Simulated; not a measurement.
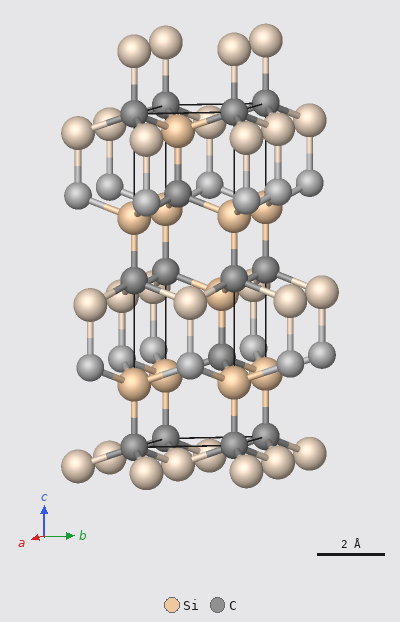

*The structure as given in the input (ball-and-stick view of the cell of the calculation, seen at an oblique angle; neighbours outside the cell are drawn fainter).*

Near neighbours in the crystal (not all of them lie inside the picture): Si has 4 C at 1.88 to 1.89 Å; C has 4 Si at 1.88 to 1.89 Å.

## Run report: SiC, single-point calculation

System: SiC (P6₃mc, 8 atoms in the cell).
Method: DFT PBE, scalar-relativistic, plane waves, PAW, no spin polarisation.

The structure derives from a Materials Project entry.

What the program printed
```
Engine: dft, aarch64-unknown-linux-gnu
Pseudopotentials: kind: paw
Pseudopotential: Si, paw, valence charge 4, recommended cutoff 420 eV (normal), Si.paw
Pseudopotential: C, paw, valence charge 4, recommended cutoff 420 eV (normal), C.paw
Functional definition: PBE
  parameter kappa = 0.804
  parameter beta = 0.06672455060314922
  exchange = pbe_x(kappa = kappa, mu = beta*pi^2/3)
  correlation = pbe_c(beta = beta)
Crystal: 8 atoms, lattice volume = 82.504 Å³
Basis set: ecut = 420 eV, 1605 PW (Γ), exchange–correlation on 48×48×144 points (8 copies of the dense FFT grid, shifted against one another)
Bands: 24, of which v1, the nominal top of the filled ones, is band 16 counted from 1 (15 counted from 0)
Symmetry: 12 space group operations
Space group: P63mc (ITA 186), of the structure as read, at distance tolerance 4.4e-5 Å
k-points: 14 of 72
Non-local potential: Si, projectors of the file, l = 0: 2, l = 1: 2, l = 2: 2
Non-local potential: C, projectors of the file, l = 0: 2, l = 1: 2, l = 2: 1
PAW form: soft (Blöchl's): semilocal exchange-correlation on the pseudo side does not see the compensation charge
PAW one-centre angular grid: Si, 110 points (default); XC on 64 Gauss nodes
PAW one-centre angular grid: C, 110 points (default); XC on 64 Gauss nodes
Initial density: superposition of atomic densities (neutral atoms: chi_scale 0, normalization atom), corrected by the library's trained network
Initial wavefunctions: pseudopotential atomic-orbital guess
Functional: x = pbe(κ = 0.804, μ = 0.2195149727645171), c = pbe(β = 0.06672455060314922)
SCF iter   1: F=—  HF=-3548.606007 eV  |F-HF|=—  |Δ(HF+E_count)|=         —  Δρ=2.49e-3  dr2=5.24e-3  ethr=1.77e-3  ⟨swp⟩=6.1  Hψ=1881  notcnv=0
preconditioner: auto → none  [insulator: Δε(μ)=2.199 eV  Ē_g=11.968 eV  σ=0.100 eV  W_gap=1.00  n_scr=6 (ndim 8)  ℏωp=23.1 eV  f_vac=0.000  D(μ)=0.00/eV (n_scr^D=0)  ε∞_Penn≈4.7]
SCF iter   2: F=—  HF=-3548.605985 eV  |F-HF|=—  |Δ(HF+E_count)|=   2.18e-5  Δρ=7.46e-4  dr2=2.10e-4  ethr=1.64e-5  ⟨swp⟩=2.3  Hψ=639  notcnv=0  defer=2
SCF iter   3: F=—  HF=-3548.606195 eV  |F-HF|=—  |Δ(HF+E_count)|=   2.10e-4  Δρ=3.03e-4  dr2=3.14e-5  ethr=6.57e-7  ⟨swp⟩=2.4  Hψ=532  notcnv=0
automatic band count: iteration 3 solves 22 bands in place of 24: the levels show a gap, and the empty bands left out lie too high to hold charge; the band table lists the bands solved (type scf.n_extra_bands for more)
SCF iter   4: F=—  HF=-3548.606167 eV  |F-HF|=—  |Δ(HF+E_count)|=   2.88e-5  Δρ=5.05e-5  dr2=4.32e-6  ethr=9.80e-8  ⟨swp⟩=2.1  Hψ=518  notcnv=0
SCF iter   5: F=—  HF=-3548.606167 eV  |F-HF|=—  |Δ(HF+E_count)|=   6.87e-9  Δρ=1.62e-5  dr2=1.71e-7  ethr=1.35e-8  ⟨swp⟩=2.0  Hψ=443  notcnv=0
SCF iter   6: F=-3548.606167 eV  HF=-3548.606167 eV  |F-HF|=9.24e-9  |Δ(HF+E_count)|=   2.22e-7  Δρ=3.63e-6  dr2=6.72e-9  ethr=3.13e-10  ⟨swp⟩=7.1  Hψ=1361  notcnv=0
SCF 1 converged in 6 iterations: F = -3548.606167 eV  dr2 = 6.72e-9
  greatest PAW one-centre occupation: 0.646 electrons in one spin orbital (limit 2), on the C atom at site 5 (counted from 0), in its partial waves of l = 0
SCF converged after 6 iterations
Free energy (F): -3548.606167 eV
Harris-Foulkes:  -3548.606167 eV  (|F-HF|=9.24e-9)
Internal energy: -3548.606167 eV  (E = F + TS)
E sigma→0 (E₀):  -3548.606167 eV
Fermi energy:    10.702786 eV
--- Per-component energies (eV) ---
  E_band       = 115.888670
  E_kinetic    = 543.757527
  E_local      = -418.624141  (includes V_loc(G=0)·N_el)
  E_nonlocal   = 207.466825
  E_hartree    = 129.035096
  E_xc         = -422.298961
  E_vxc        = -437.858309  (∫ρ·V_xc dr)
  E_paw        = -2448.421260  (= ΣΔE_a)
  E_vpaw       = -36.923222  (= ΣTr[D̂ρ^β])
  E_aug_tail   = 0.000057  (compensation charges beyond the density's cutoff)
  E_ewald      = -1139.521310
  E_smearing   = -0.000000  (= −TS)
  E_closure    = 0.000000  (closes the sum)
  Σ components = -3548.606167   (vs F -3548.606167, Δ=0.00e0)
--- Forces (eV/Å), atoms counted from 1 ---
  atom   1  Si    -0.00000000     0.00000000     0.00038559
  atom   2  Si     0.00000000    -0.00000000     0.00038559
  atom   3  Si     0.00000000    -0.00000000     0.00670423
  atom   4  Si    -0.00000000     0.00000000     0.00670423
  atom   5  C      0.00000000     0.00000000    -0.00121425
  atom   6  C     -0.00000000     0.00000000    -0.00121425
  atom   7  C     -0.00000000     0.00000000    -0.00588394
  atom   8  C      0.00000000    -0.00000000    -0.00588394
  max |Σ_I F_I| component: 1.67e-5 eV/Å
--- Stress (GPa, compression-positive) ---
        4.025749       0.000000       0.000000
        0.000000       4.025749       0.000000
        0.000000       0.000000       3.753040
  P = ⅓ Tr σ = 3.9348 GPa (39.348 kbar)
--- Band table (eV; the first three rows and the last of 14) ---
  k-point 0: bands = ["-5.9167", "-4.7368", "-4.6998", "-2.3391", "0.9610", "5.2022", "5.2434", "8.4044", "8.4044", "8.8657", "8.8657", "9.0079", "9.0079", "9.5392", "9.5917", "9.5917", "14.6998", "15.2785", "15.8932", "15.9238", "16.5819", "16.5819"]
  k-point 1: bands = ["-5.6115", "-5.6115", "-3.3600", "-3.3600", "2.4734", "2.4734", "8.0449", "8.0449", "8.5483", "8.5483", "8.5483", "8.5483", "9.3852", "9.3852", "9.3852", "9.3852", "14.9083", "14.9083", "16.3668", "16.3668", "16.6704", "16.6704"]
  k-point 2: bands = ["-5.4359", "-4.2733", "-4.2338", "-1.9397", "1.3956", "5.2189", "5.2856", "6.2957", "7.1558", "7.3048", "7.6721", "8.0620", "8.3657", "8.4272", "9.2060", "9.3454", "14.3729", "15.0598", "15.3370", "16.4075", "16.7456", "17.0469"]
  k-point 13: bands = ["-1.3047", "-1.3047", "-1.2273", "-1.2273", "2.2154", "2.2154", "2.5268", "2.5268", "3.8393", "3.8393", "4.5641", "4.5641", "6.8363", "6.8363", "7.1386", "7.1386", "12.8315", "12.8315", "16.2794", "16.2794", "16.3094", "16.3094"]
```

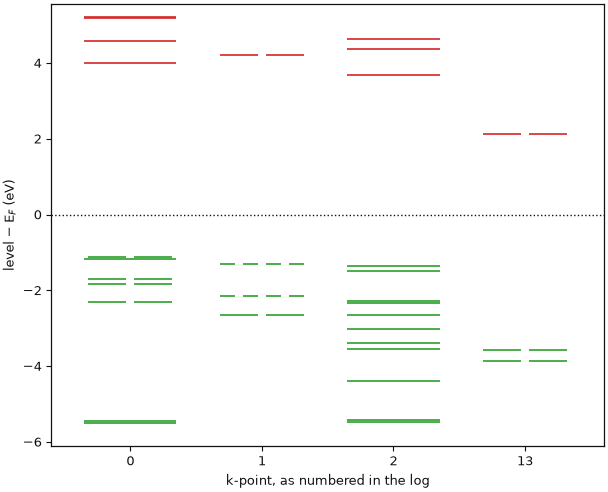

*Kohn–Sham levels near the Fermi level (dotted) at the few k-points that the log prints; levels within 0.02 eV of each other stand side by side.*

Among these points the highest filled and lowest empty levels are 3.24 eV apart; the gap on the full mesh, 2.22 eV, has an edge at a point that isn't printed.

This output came from the following input.

The input
```yaml
crystal:
  lattice:
    - [3.07569415, 0.0, 0.0]
    - [-1.53784707, 2.66362927, 0.0]
    - [0.0, 0.0, 10.07064648]
  atoms:
    - { symbol: Si, position: [0.66666667, 0.33333333, 0.93784198] }
    - { symbol: Si, position: [0.33333333, 0.66666667, 0.43784198] }
    - { symbol: Si, position: [0.0, 0.0, 0.68789438] }
    - { symbol: Si, position: [0.0, 0.0, 0.18789438] }
    - { symbol: C, position: [0.66666667, 0.33333333, 0.74980259] }
    - { symbol: C, position: [0.33333333, 0.66666667, 0.24980259] }
    - { symbol: C, position: [0.0, 0.0, 0.50046005] }
    - { symbol: C, position: [0.0, 0.0, 0.00046005] }
basis:
  ecutwfc: 420
kpoints:
  mp_grid: { grid: [6, 6, 2] }
hamiltonian:
  xc: pbe
scf:
  occupations: { method: gaussian, width: 0.1 }
output:
  forces: true
  stress: true
  eigenvalues: true
```

Run as:
```bash
dft run input.yaml --threads 4 --pin off --max-ram 8192MiB --backend cpu --events-out ev --progress --plain --runs-dir out
```

Summary

| quantity | value |
| --- | --- |
| outcome | converged |
| space group (tolerance 0.01 Å) | P6₃mc (186) |
| electrons treated | 32 |
| free energy | −3548.6062 eV |
| Fermi energy | 10.703 eV |
| gap on the k-point mesh | 2.22 eV |
| pressure | 3.93 GPa |
| largest force (length of the vector) | 0.007 eV/Å |
| hardware | 4 threads of Arm Neoverse V2, 24 GiB of memory available, shared host |
| wall time | 1.1 s (CPU time 2.6 s) |
| peak memory | 0.32 GiB |
